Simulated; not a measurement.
# Single-point calculation, with input and output: C

The run: single-point calculation of C (P1, 8 atoms in the cell). Method and program: DFT r2SCAN, scalar-relativistic, plane waves, PAW, no spin polarisation.

The structure derives from a Materials Project entry. It belongs to a series of runs on one base structure; here: all atoms moved at random, sigma 0.02 A a component. Figures and captions count atoms from 1; the log counts them from 0 in places.

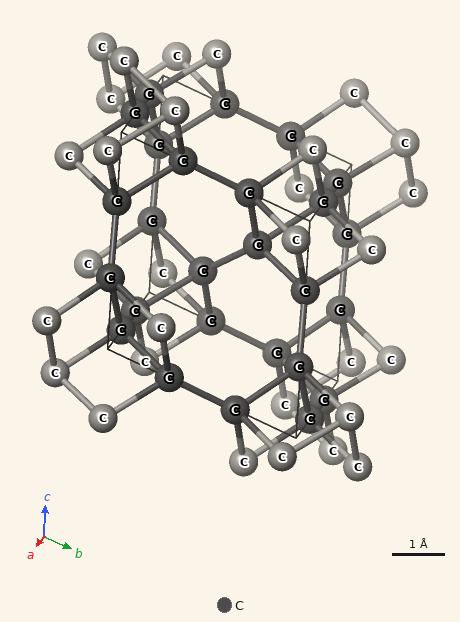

*The structure as given in the input (ball-and-stick view of the cell of the calculation, seen slightly off an axis; neighbours outside the cell are drawn fainter). An atom can appear more than once, as a periodic image.*

Near neighbours in the periodic cell (some may lie outside the picture): C has 4 C at 1.44 to 1.65 Å.

### The input
```yaml
crystal:
  lattice:
    - [-2.429108879, 2.429108879, 2.429108879]
    - [2.429108879, -2.429108879, 2.429108879]
    - [2.429108879, 2.429108879, -2.429108879]
  atoms:
    - { symbol: C, position: [0.3295824468, -0.000433468, 0.0006176434] }
    - { symbol: C, position: [0.6780659074, 0.6750515253, 0.6733445828] }
    - { symbol: C, position: [0.0069737105, 0.3284869851, 0.005021807] }
    - { symbol: C, position: [0.0002298516, -0.0092931003, 0.3250335796] }
    - { symbol: C, position: [-0.0022735226, 0.6769778756, -0.0028721835] }
    - { symbol: C, position: [0.3316829311, 0.333822671, 0.3225857921] }
    - { symbol: C, position: [0.6728528386, -0.0003884998, 0.0018289122] }
    - { symbol: C, position: [-0.0171141634, -0.0042239889, 0.6744398665] }
basis:
  ecutwfc: 500
kpoints:
  mp_grid: { grid: [6, 6, 6] }
hamiltonian:
  xc: r2scan
scf:
  occupations: { method: gaussian, width: 0.05 }
output:
  forces: true
  stress: true
  eigenvalues: true
```

Run on 2 threads of Intel Xeon @ 2.50GHz (Skylake/Cascade Lake), 32 GiB of memory available, shared host.

Run as:
```bash
dft run input.yaml --threads 2 --pin off --max-ram 5120MiB --backend cpu --events-out ev --progress --plain --runs-dir out
```

### The program's output
```
Engine: dft, x86_64-unknown-linux-gnu
Pseudopotentials: kind: paw
Pseudopotential: C, paw, valence charge 4, recommended cutoff 500 eV (meta_gga), C.paw
Functional definition: r2SCAN
  parameter k0 = 0.174
  parameter k1 = 0.065
  parameter a1 = 4.9479
  exchange = r2scan_x(k0 = k0, k1 = k1, a1 = a1)
  correlation = r2scan_c
Crystal: 8 atoms, lattice volume = 57.333 Å³
Basis set: ecut = 500 eV, 1481 PW (Γ), exchange–correlation on 128×128×128 points (64 copies of the dense FFT grid, shifted against one another)
Bands: 24, of which v1, the nominal top of the filled ones, is band 16 counted from 1 (15 counted from 0)
Symmetry: 1 space group operations
Space group: P1 (ITA 1), of the structure as read, at distance tolerance 3.9e-5 Å
k-points: 112 of 216 (time reversal used)
Non-local potential: C, projectors of the file, l = 0: 2, l = 1: 2, l = 2: 1
PAW form: soft (Blöchl's): semilocal exchange-correlation on the pseudo side does not see the compensation charge
PAW frozen core: C, regenerated for the run's functional (the file was generated under x = pbe(κ = 0.804, μ = 0.2195149727645171), c = pbe(β = 0.06672455060314922))
PAW one-centre angular grid: C, 302 points (default); XC on 239 of its mesh's 2573 points in the sphere
Initial density: superposition of atomic densities (neutral atoms: chi_scale 0, normalization atom), corrected by the library's trained network
Initial wavefunctions: pseudopotential atomic-orbital guess
Functional: x = r2scan, c = r2scan; τ floored in thin density (d = 2e-4 eV/Å³)
SCF iter   1: F=—  HF=-2006.410158 eV  |F-HF|=—  |Δ(HF+E_count)|=         —  Δρ=1.34e-2  dr2=7.26e-2  dr2_τ=1.49e0  ethr=1.77e-3  ⟨swp⟩=6.3  Hψ=13588  notcnv=0  defer=21
preconditioner: auto → none  [insulator: Δε(μ)=2.643 eV  Ē_g=16.306 eV  σ=0.050 eV  W_gap=1.00  n_scr=12 (ndim 8)  ℏωp=27.7 eV  f_vac=0.000  D(μ)=0.00/eV (n_scr^D=0)  ε∞_Penn≈3.9]
SCF iter   2: F=—  HF=-2006.604740 eV  |F-HF|=—  |Δ(HF+E_count)|=   1.95e-1  Δρ=6.81e-3  dr2=9.98e-3  dr2_τ=4.75e-4  ethr=2.27e-4  ⟨swp⟩=2.4  Hψ=6182  notcnv=0  defer=153
SCF iter   3: F=—  HF=-2006.607924 eV  |F-HF|=—  |Δ(HF+E_count)|=   3.18e-3  Δρ=2.15e-3  dr2=1.19e-3  dr2_τ=1.72e-4  ethr=3.12e-5  ⟨swp⟩=1.6  Hψ=3166  notcnv=0  defer=41
automatic band count: iteration 3 solves 23 bands in place of 24: the levels show a gap, and the empty bands left out lie too high to hold charge; the band table lists the bands solved (type scf.n_extra_bands for more)
SCF iter   4: F=—  HF=-2006.608224 eV  |F-HF|=—  |Δ(HF+E_count)|=   3.00e-4  Δρ=5.15e-4  dr2=2.06e-4  dr2_τ=2.86e-5  ethr=3.73e-6  ⟨swp⟩=2.2  Hψ=4012  notcnv=0  defer=41
SCF iter   5: F=—  HF=-2006.608171 eV  |F-HF|=—  |Δ(HF+E_count)|=   5.21e-5  Δρ=9.80e-5  dr2=2.47e-6  dr2_τ=2.04e-7  ethr=6.45e-7  ⟨swp⟩=2.1  Hψ=3800  notcnv=0  defer=41
SCF iter   6: F=—  HF=-2006.608171 eV  |F-HF|=—  |Δ(HF+E_count)|=   4.11e-7  Δρ=3.76e-5  dr2=3.73e-7  dr2_τ=4.16e-8  ethr=7.71e-9  ⟨swp⟩=2.0  Hψ=4330  notcnv=0  defer=41
SCF iter   7: F=-2006.608171 eV  HF=-2006.608171 eV  |F-HF|=2.97e-8  |Δ(HF+E_count)|=   1.91e-7  Δρ=1.18e-5  dr2=6.49e-8  dr2_τ=8.27e-9  ethr=3.13e-10  ⟨swp⟩=7.7  Hψ=12596  notcnv=0
SCF 1 converged in 7 iterations: F = -2006.608171 eV  dr2 = 6.49e-8
  greatest PAW one-centre occupation: 0.666 electrons in one spin orbital (limit 2), on the C atom at site 1 (counted from 0), in its partial waves of l = 0
```

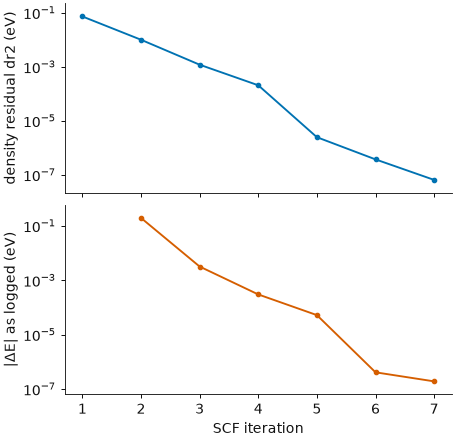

*Convergence of the self-consistent field: density residual dr2 and size of the energy change against the SCF iteration.*

The residual falls at every step.

```
SCF converged after 7 iterations
Free energy (F): -2006.608171 eV
Harris-Foulkes:  -2006.608171 eV  (|F-HF|=2.97e-8)
Internal energy: -2006.608171 eV  (E = F + TS)
E sigma→0 (E₀):  -2006.608171 eV
Fermi energy:    11.115742 eV
--- Per-component energies (eV) ---
  E_band       = 14.017464
  E_kinetic    = 729.277037
  E_local      = -920.536319  (includes V_loc(G=0)·N_el)
  E_nonlocal   = 211.379665
  E_hartree    = 271.176470
  E_xc         = -379.537479
  E_vxc        = -525.490117  (∫ρ·V_xc dr)
  E_paw        = -805.098570  (= ΣΔE_a)
  E_vpaw       = -51.627503  (= ΣTr[D̂ρ^β])
  E_aug_tail   = 0.000036  (compensation charges beyond the density's cutoff)
  E_vtau       = 28.663142  (kinetic-family band-sum trace: ∫τ·v_τ [+ j·A + Jᵃ·Aᵃ] dr)
  E_ewald      = -1113.070823
  E_core_change = -0.198190  (= ΣΔE_core)
  E_smearing   = -0.000000  (= −TS)
  E_closure    = 0.000000  (closes the sum)
  Σ components = -2006.608171   (vs F -2006.608171, Δ=0.00e0)
--- Forces (eV/Å), atoms counted from 1 ---
  atom   1  C      0.79408112    -0.98796147    -0.59226254
  atom   2  C      0.63527249    -0.28701577    -0.75772982
  atom   3  C      0.39918618    -1.18180521    -0.33879792
  atom   4  C      1.20237247    -0.84265352     0.61172919
  atom   5  C     -0.70103490     1.22015642    -0.41038203
  atom   6  C     -0.26512520     0.65561220    -1.49222196
  atom   7  C     -0.55868815     0.52667524     0.63227325
  atom   8  C     -1.50610242     0.89693613     2.34739861
  max |Σ_I F_I| component: 5.60e-5 eV/Å
--- Stress (GPa, compression-positive) ---
        2.285245      -0.036301       0.169418
       -0.036301       0.259811       0.217823
        0.169418       0.217823       0.020948
  P = ⅓ Tr σ = 0.8553 GPa (8.553 kbar)
--- Band table (eV; the first three rows and the last of 112) ---
  k-point 0: bands = ["-12.6267", "-4.3578", "-4.2462", "-3.8877", "-3.3884", "-3.3091", "-3.0285", "-2.4653", "3.0869", "3.2972", "3.4979", "3.9485", "4.0287", "8.9433", "8.9915", "9.3854", "13.4851", "13.6128", "13.7606", "17.8918", "18.5825", "18.6468", "18.6995"]
  k-point 1: bands = ["-12.4437", "-5.7194", "-5.0612", "-3.9836", "-3.5034", "-2.9525", "-1.9339", "-1.0462", "2.3534", "2.7958", "3.7996", "4.3648", "5.2473", "8.0704", "8.6051", "8.9048", "13.1005", "13.5772", "13.7735", "18.0408", "18.2880", "18.6282", "19.7268"]
  k-point 2: bands = ["-11.9896", "-7.3085", "-5.7876", "-3.8624", "-3.7486", "-3.0671", "0.0521", "0.9575", "1.8607", "2.2611", "4.4713", "5.0569", "5.9135", "6.2718", "7.5393", "8.0691", "13.0131", "14.2822", "14.3578", "16.9686", "17.6490", "18.2424", "19.0931"]
  k-point 111: bands = ["-10.8607", "-7.5326", "-7.4098", "-7.2755", "-0.7526", "-0.7107", "-0.1646", "2.3151", "2.5275", "2.5984", "2.7664", "2.8946", "2.9413", "9.0301", "9.4883", "9.8166", "13.5361", "15.3190", "15.5440", "15.8641", "18.0337", "18.3849", "18.6671"]
```

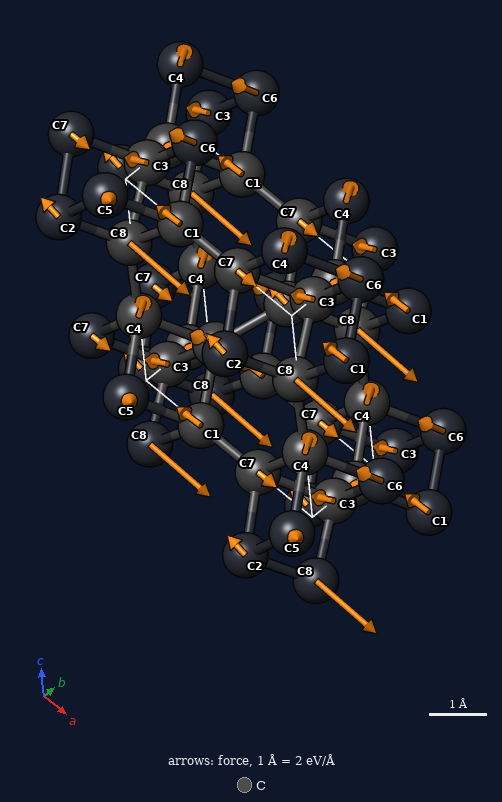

*Forces on the atoms as orange arrows (ball-and-stick view of the cell of the calculation, seen slightly off an axis; neighbours outside the cell are drawn fainter; atoms are numbered from 1 in the order of the input).*

The largest act on C8 (2.93 eV/Å); C6 (1.65 eV/Å); C4 (1.59 eV/Å); C5 (1.47 eV/Å), among others. The geometry is not a stationary point of this energy.

### Results in brief

| quantity | value |
| --- | --- |
| outcome | converged |
| space group (tolerance 0.01 Å) | P1 (1) |
| electrons treated | 32 |
| free energy | −2006.6082 eV |
| Fermi energy | 11.116 eV |
| gap on the k-point mesh | 2.60 eV |
| pressure | 0.86 GPa |
| largest force (length of the vector) | 2.930 eV/Å |
| wall time | 24 s (CPU time 46 s) |
| peak memory | 0.56 GiB |
